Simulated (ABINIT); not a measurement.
Dielectric calculation of NaHF2 (part 1 of 3)

- system: NaHF2 (R-3m, 4 atoms in the cell)
- method: Kohn-Sham DFT of a periodic cell, PW91, PseudoDojo NC SR PBE v0.5 standard, no spin polarisation (ABINIT 10.8.3)

The structure derives from an entry of the Crystallography Open Database.

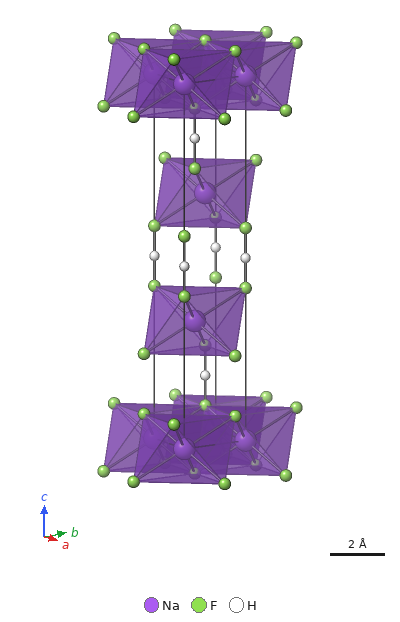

The structure as given in the input (polyhedral view of the cell 3 times as large as that of the calculation, set on its symmetry axes, seen slightly off an axis; polyhedra are completed across the faces of the cell). An atom can appear more than once, as a periodic image.

**Results in brief**

- outcome: converged
- space group (tolerance 0.01 Å): R-3m (166)
- electrons treated: 24
- free energy: −2608.5472 eV
- Fermi energy: −3.468 eV
- pressure: 1.69 GPa
- largest force (length of the vector): 0.210 eV/Å
- ε∞ (xx, yy, zz): 1.65, 1.65, 1.84
- Born charges (mean of the diagonal): Na1 (1.04 e); F2, F3 (−0.96 e); H4 (0.89 e)
- hardware: 4 threads of Intel Xeon @ 2.50GHz (Skylake/Cascade Lake), 189 GiB of memory available, shared host
- wall time: 4.8 min (CPU time 19 min)
- peak memory: 0.68 GiB

**Remarks**

The k-point mesh is coarse for a cell of this size, so the results may not be converged.

**The input**
```
# Datasets
ndtset 3

# Pseudopotentials
pp_dirpath "./"
pseudos "Na.upf, F.upf, H.upf"

# Structure
acell 3*1.0
rprim
     3.2824542785     1.8951258613     8.6612447378
    -3.2824542785     1.8951258613     8.6612447378
     0.0000000000    -3.7902517226     8.6612447378
ntypat 3
znucl 11 9 1
natom 4
typat 1 2 2 3
xred
            0.0            0.0            0.0
   0.5824000000   0.5824000000   0.5824000000
   0.4176000000   0.4176000000   0.4176000000
            1/2            1/2            1/2

# Plane-wave basis
ecut 44.0

# k points
ngkpt 4 4 4
nshiftk 1
shiftk 0.0 0.0 0.0

# Exchange and correlation
ixc -109134

# Bands and occupations
nband 12
occopt 1

# SCF cycle
nstep 80
diemac 6.0

# Output
prteig 0
prtebands 0
prtwf 0
prtden 0
prtpot 0

# Dataset 1: ground state
kptopt1 1
tolvrs1 1.0e-15
prtwf1 1

# Dataset 2: derivatives of the wave functions by k
iscf2 -3
rfelfd2 2
rfdir2 1 1 1
getwfk2 1
kptopt2 2
nqpt2 1
qpt2 0.0 0.0 0.0
tolwfr2 1.0e-18
prtwf2 1

# Dataset 3: response at q = 0 to electric field
rfelfd3 3
rfdir3 1 1 1
getwfk3 1
getddk3 2
kptopt3 2
nqpt3 1
qpt3 0.0 0.0 0.0
tolvrs3 1.0e-8
```

**File mrgddb.in**
```
merged_DDB
NaHF2
2
runo_DS1_DDB
runo_DS3_DDB
```

**File anaddb.abi**
```
ddb_filepath "merged_DDB"
output_file "anaddb.abo"
outdata_prefix "ana"
asr 1
chneut 1
dipdip 1
dieflag 2
enunit 0
```

Run as:
```bash
mpirun --bind-to none -np 4 abinit run.abi > log 2>&1
mrgddb < mrgddb.in > mrgddb.log 2>&1
anaddb anaddb.abi > anaddb.log 2>&1
```

**Output**
```
.Version 10.8.3 of ABINIT
 DATASET    1 : space group R-3 m (#166); Bravais hR (rhombohedral)
================================================================================
 Values of the parameters that define the memory need for DATASET  1.
     intxc =       0    ionmov =       0      iscf =       7    lmnmax =       5
     lnmax =       5     mgfft =      60  mpssoang =       3    mqgrid =    3001
     natom =       4  nloc_mem =       1    nspden =       1   nspinor =       1
    nsppol =       1      nsym =      12    n1xccc =    2501    ntypat =       3
    occopt =       1   xclevel =       2
       mpw =        4516          nfft =      216000          nkpt =          13
================================================================================
================================================================================

 DATASET    2 : space group R-3 m (#166); Bravais hR (rhombohedral)
================================================================================
 Values of the parameters that define the memory need for DATASET  2 (RF).
     intxc =       0      iscf =      -3    lmnmax =       5     lnmax =       5
     mgfft =      60  mpssoang =       3    mqgrid =    3001     natom =       4
  nloc_mem =       1    nspden =       1   nspinor =       1    nsppol =       1
      nsym =      12    n1xccc =    2501    ntypat =       3    occopt =       1
   xclevel =       2
      nfft =      216000          nkpt =          36
================================================================================
================================================================================

 DATASET    3 : space group R-3 m (#166); Bravais hR (rhombohedral)
================================================================================
 Values of the parameters that define the memory need for DATASET  3 (RF).
     intxc =       0      iscf =       7    lmnmax =       5     lnmax =       5
     mgfft =      60  mpssoang =       3    mqgrid =    3001     natom =       4
  nloc_mem =       1    nspden =       1   nspinor =       1    nsppol =       1
      nsym =      12    n1xccc =    2501    ntypat =       3    occopt =       1
   xclevel =       2
      nfft =      216000          nkpt =          36
================================================================================
================================================================================

--------------------------------------------------------------------------------
------------- Echo of variables that govern the present computation ------------
--------------------------------------------------------------------------------
 -outvars: echo values of preprocessed input variables --------
            acell      1.0000000000E+00  1.0000000000E+00  1.0000000000E+00 Bohr
              amu      2.29897680E+01  1.89984032E+01  1.00794000E+00
           diemac      6.00000000E+00
             ecut      4.40000000E+01 Hartree
           getddk1          0
           getddk2          0
           getddk3          2
           getwfk1          0
           getwfk2          1
           getwfk3          1
             iscf1          7
             iscf2         -3
             iscf3          7
              ixc     -109134
           jdtset        1    2    3
           kptopt1          1
           kptopt2          2
           kptopt3          2
         kptrlatt        4    0    0      0    4    0      0    0    4
          kptrlen      2.62596342E+01
            natom           4
            nband1         12
            nband2         12
            nband3         12
           ndtset           3
            ngfft          60      60      60
             nkpt1         13
             nkpt2         36
             nkpt3         36
             nqpt1          0
             nqpt2          1
             nqpt3          1
            nstep          80
             nsym          12
           ntypat           3
        optdriver1          0
        optdriver2          1
        optdriver3          1
           prtden           0
        prtebands           0
           prteig           0
            prtwf1          1
            prtwf2          1
            prtwf3          0
           rfelfd1          0
           rfelfd2          2
           rfelfd3          3
            rprim      3.2824542785E+00  1.8951258613E+00  8.6612447378E+00
                      -3.2824542785E+00  1.8951258613E+00  8.6612447378E+00
                       0.0000000000E+00 -3.7902517226E+00  8.6612447378E+00
          spgroup         166
           tolvrs1     1.00000000E-15
           tolvrs2     0.00000000E+00
           tolvrs3     1.00000000E-08
           tolwfr1     0.00000000E+00
           tolwfr2     1.00000000E-18
           tolwfr3     0.00000000E+00
            typat      1  2  2  3
           xangst      0.0000000000E+00  0.0000000000E+00  0.0000000000E+00
                      -5.6235238351E-17  1.5602172202E-17  8.0079999945E+00
                       1.5265810798E-16  1.0189877245E-16  5.7419999961E+00
                       0.0000000000E+00  0.0000000000E+00  6.8749999953E+00
            xcart      0.0000000000E+00  0.0000000000E+00  0.0000000000E+00
                      -1.0626919911E-16  2.9483832431E-17  1.5132926806E+01
                       2.8848201497E-16  1.9256077249E-16  1.0850807408E+01
                       0.0000000000E+00  0.0000000000E+00  1.2991867107E+01
             xred      0.0000000000E+00  0.0000000000E+00  0.0000000000E+00
                       5.8240000000E-01  5.8240000000E-01  5.8240000000E-01
                       4.1760000000E-01  4.1760000000E-01  4.1760000000E-01
                       5.0000000000E-01  5.0000000000E-01  5.0000000000E-01
            znucl       11.00000    9.00000    1.00000

================================================================================

 chkinp: Checking input parameters for consistency, jdtset=   1.

 chkinp: Checking input parameters for consistency, jdtset=   2.

 chkinp: Checking input parameters for consistency, jdtset=   3.

================================================================================
== DATASET  1 ==================================================================

--- !DatasetInfo
iteration_state: {dtset: 1, }
dimensions: {natom: 4, nkpt: 13, mband: 12, nsppol: 1, nspinor: 1, nspden: 1, mpw: 4516, }
cutoff_energies: {ecut:  44.0, pawecutdg:  -1.0, }
electrons: {nelect:   2.40000000E+01, charge:   0.00000000E+00, occopt:   1.00000000E+00, tsmear:   1.00000000E-02, }
meta: {optdriver: 0, ionmov: 0, optcell: 0, iscf: 7, paral_kgb: 0, }
...

 Real(R)+Recip(G) space primitive vectors, cartesian coordinates (Bohr,Bohr^-1):
 R(1)=  3.2824543  1.8951259  8.6612447  G(1)=  0.1523250  0.0879449  0.0384856
 R(2)= -3.2824543  1.8951259  8.6612447  G(2)= -0.1523250  0.0879449  0.0384856
 R(3)=  0.0000000 -3.7902517  8.6612447  G(3)=  0.0000000 -0.1758898  0.0384856
 Unit cell volume ucvol=  3.2327216E+02 bohr^3
 Angles (23,13,12)=  4.06314301E+01  4.06314301E+01  4.06314301E+01 degrees

 getcut: wavevector=  0.0000  0.0000  0.0000  ngfft=  60  60  60
         ecut(hartree)=     44.000   => boxcut(ratio)=   2.12557

--- Pseudopotential description ------------------------------------------------
- pspini: atom type   1  psp file is ./Na.upf
  11.00000   9.00000  171031                  znucl, zion, pspdat
12 -101130 1 -1 1992                          pspcod,pspxc,lmax,lloc,mmax
     nproj     2     2     0

- pspini: atom type   2  psp file is ./F.upf
   9.00000   7.00000  171031                  znucl, zion, pspdat
12 -101130 2 -1 832                           pspcod,pspxc,lmax,lloc,mmax
     nproj     2     2     1

- pspini: atom type   3  psp file is ./H.upf
   1.00000   1.00000  171031                  znucl, zion, pspdat
12 -101130 1 -1 1166                          pspcod,pspxc,lmax,lloc,mmax
     nproj     2     1     0

   4.67405406E+02                                ecore*ucvol(ha*bohr**3)
--------------------------------------------------------------------------------

================================================================================

--- !BeginCycle
iteration_state: {dtset: 1, }
solver: {iscf: 7, nstep: 80, nline: 4, wfoptalg: 0, }
tolerances: {tolvrs: 1.00E-15, }
...

     iter   Etot(hartree)      deltaE(h)  residm     vres2
 ETOT  1  -95.532886151604    -9.553E+01 3.317E-01 3.032E+02
 ETOT  2  -95.856987652002    -3.241E-01 1.047E-03 1.416E+02
 ETOT  3  -95.862008210334    -5.021E-03 3.111E-05 3.540E+01
 ETOT  4  -95.859355685386     2.653E-03 1.298E-04 2.878E+01
 ETOT  5  -95.862194395311    -2.839E-03 1.418E-04 2.943E+00
 ETOT  6  -95.862333399927    -1.390E-04 7.982E-06 1.938E-01
 ETOT  7  -95.862341088266    -7.688E-06 1.663E-07 5.150E-03
 ETOT  8  -95.862341311518    -2.233E-07 2.015E-08 2.260E-04
 ETOT  9  -95.862341313667    -2.149E-09 3.053E-10 2.282E-05
 ETOT 10  -95.862341314862    -1.196E-09 7.209E-11 1.389E-07
 ETOT 11  -95.862341314870    -7.958E-12 4.827E-13 5.709E-09
 ETOT 12  -95.862341314868     2.089E-12 1.784E-14 4.503E-10
 ETOT 13  -95.862341314866     2.089E-12 1.441E-15 3.275E-11
 ETOT 14  -95.862341314867    -1.421E-12 3.372E-17 2.886E-13
 ETOT 15  -95.862341314870    -2.146E-12 1.529E-19 1.857E-14
 ETOT 16  -95.862341314863     6.168E-12 9.261E-20 6.002E-16

 At SCF step   16       vres2   =  6.00E-16 < tolvrs=  1.00E-15 =>converged.

 Cartesian components of stress tensor (hartree/bohr^3)
  sigma(1 1)= -3.96456534E-05  sigma(3 2)=  0.00000000E+00
  sigma(2 2)= -3.96456534E-05  sigma(3 1)=  0.00000000E+00
  sigma(3 3)= -9.33954615E-05  sigma(2 1)=  0.00000000E+00

--- !ResultsGS
iteration_state: {dtset: 1, }
comment   : Summary of ground state results
lattice_vectors:
- [  3.2824543,   1.8951259,   8.6612447, ]
- [ -3.2824543,   1.8951259,   8.6612447, ]
- [  0.0000000,  -3.7902517,   8.6612447, ]
lattice_lengths: [   9.45427,    9.45427,    9.45427, ]
lattice_angles: [ 40.631,  40.631,  40.631, ] # degrees, (23, 13, 12)
lattice_volume:   3.2327216E+02
convergence: {deltae:  6.168E-12, res2:  6.002E-16, residm:  9.261E-20, diffor: null, }
etotal    :  -9.58623413E+01
entropy   :   0.00000000E+00
fermie    :  -1.27458163E-01
cartesian_stress_tensor: # hartree/bohr^3
- [ -3.96456534E-05,   0.00000000E+00,   0.00000000E+00, ]
- [  0.00000000E+00,  -3.96456534E-05,   0.00000000E+00, ]
- [  0.00000000E+00,   0.00000000E+00,  -9.33954615E-05, ]
pressure_GPa:   1.6935E+00
xred      :
- [  0.0000E+00,   0.0000E+00,   0.0000E+00, Na]
- [  5.8240E-01,   5.8240E-01,   5.8240E-01,  F]
- [  4.1760E-01,   4.1760E-01,   4.1760E-01,  F]
- [  5.0000E-01,   5.0000E-01,   5.0000E-01,  H]
cartesian_forces: # hartree/bohr
- [ -2.64241834E-19,  -2.16840434E-19,  -0.00000000E+00, ]
- [  8.36597021E-19,   2.65347741E-19,   4.09208019E-03, ]
- [ -3.08113354E-19,   1.68333128E-19,  -4.09208019E-03, ]
- [ -2.64241834E-19,  -2.16840434E-19,  -0.00000000E+00, ]
force_length_stats: {min:   3.41823815E-19, max:   4.09208019E-03, mean:   2.04604009E-03, }
...

 Integrated electronic density in atomic spheres:
 ------------------------------------------------
 Atom  Sphere_radius  Integrated_density
    1        2.00000          7.95239068
    2        2.00000          7.13480528
    3        2.00000          7.13480528
    4        2.00000          4.84414764
================================================================================

 ----iterations are completed or convergence reached----

 Mean square residual over all n,k,spin=   15.310E-21; max=  92.606E-21
 reduced coordinates (array xred) for    4 atoms
       0.000000000000      0.000000000000      0.000000000000
       0.582400000000      0.582400000000      0.582400000000
       0.417600000000      0.417600000000      0.417600000000
       0.500000000000      0.500000000000      0.500000000000
 rms dE/dt=  2.5062E-02; max dE/dt=  3.5443E-02; dE/dt below (all hartree)
    1       0.000000000000      0.000000000000      0.000000000000
    2      -0.035442507988     -0.035442507988     -0.035442507988
    3       0.035442507988      0.035442507988      0.035442507988
    4       0.000000000000      0.000000000000      0.000000000000

 cartesian coordinates (angstrom) at end:
    1      0.00000000000000     0.00000000000000     0.00000000000000
    2     -0.00000000000000     0.00000000000000     8.00799999450430
    3      0.00000000000000     0.00000000000000     5.74199999605941
    4      0.00000000000000     0.00000000000000     6.87499999528186

 cartesian forces (hartree/bohr) at end:
    1     -0.00000000000000    -0.00000000000000    -0.00000000000000
    2      0.00000000000000     0.00000000000000     0.00409208018724
    3     -0.00000000000000     0.00000000000000    -0.00409208018724
    4     -0.00000000000000    -0.00000000000000    -0.00000000000000
 frms,max,avg= 1.6705847E-03 4.0920802E-03   0.000E+00  0.000E+00  0.000E+00 h/b

 cartesian forces (eV/Angstrom) at end:
    1     -0.00000000000000    -0.00000000000000    -0.00000000000000
    2      0.00000000000000     0.00000000000000     0.21042322364944
    3     -0.00000000000000     0.00000000000000    -0.21042322364944
    4     -0.00000000000000    -0.00000000000000    -0.00000000000000
 frms,max,avg= 8.5904921E-02 2.1042322E-01   0.000E+00  0.000E+00  0.000E+00 e/A
 length scales=  1.000000000000  1.000000000000  1.000000000000 bohr
              =  0.529177210544  0.529177210544  0.529177210544 angstroms
 Fermi (or HOMO) energy (hartree) =  -0.12746   Average Vxc (hartree)=  -0.29628
 Eigenvalues (hartree) for nkpt=  13  k points:
 kpt#   1, nband= 12, wtk=  0.01563, kpt=  0.0000  0.0000  0.0000 (reduced coord)
  -1.83879   -0.87957   -0.83997   -0.80723   -0.80723   -0.79876   -0.31006   -0.14624
  -0.14624   -0.13560   -0.13560   -0.13436
 prteigrs : prtvol=0 or 1, do not print more k-points.

--- !EnergyTerms
iteration_state     : {dtset: 1, }
comment             : Components of total free energy in Hartree
kinetic             :  6.09301286030104E+01
hartree             :  3.64729703124789E+01
xc                  : -1.84882442184548E+01
Ewald energy        : -5.02885514967938E+01
psp_core            :  1.44585728081710E+00
local_psp           : -1.05782896760164E+02
non_local_psp       : -2.01516050357570E+01
total_energy        : -9.58623413148635E+01
total_energy_eV     : -2.60854719596281E+03
band_energy         : -1.40449287176818E+01
...

 Cartesian components of stress tensor (hartree/bohr^3)
  sigma(1 1)= -3.96456534E-05  sigma(3 2)=  0.00000000E+00
  sigma(2 2)= -3.96456534E-05  sigma(3 1)=  0.00000000E+00
  sigma(3 3)= -9.33954615E-05  sigma(2 1)=  0.00000000E+00

-Cartesian components of stress tensor (GPa)         [Pressure=  1.6935E+00 GPa]
- sigma(1 1)= -1.16641539E+00  sigma(3 2)=  0.00000000E+00
- sigma(2 2)= -1.16641539E+00  sigma(3 1)=  0.00000000E+00
- sigma(3 3)= -2.74778935E+00  sigma(2 1)=  0.00000000E+00

================================================================================
== DATASET  2 ==================================================================

--- !DatasetInfo
iteration_state: {dtset: 2, }
dimensions: {natom: 4, nkpt: 36, mband: 12, nsppol: 1, nspinor: 1, nspden: 1, mpw: 4522, }
cutoff_energies: {ecut:  44.0, pawecutdg:  -1.0, }
electrons: {nelect:   2.40000000E+01, charge:   0.00000000E+00, occopt:   1.00000000E+00, tsmear:   1.00000000E-02, }
meta: {optdriver: 1, rfelfd: 2, }
...

 mkfilename : getwfk/=0, take file _WFK from output of DATASET   1.
```
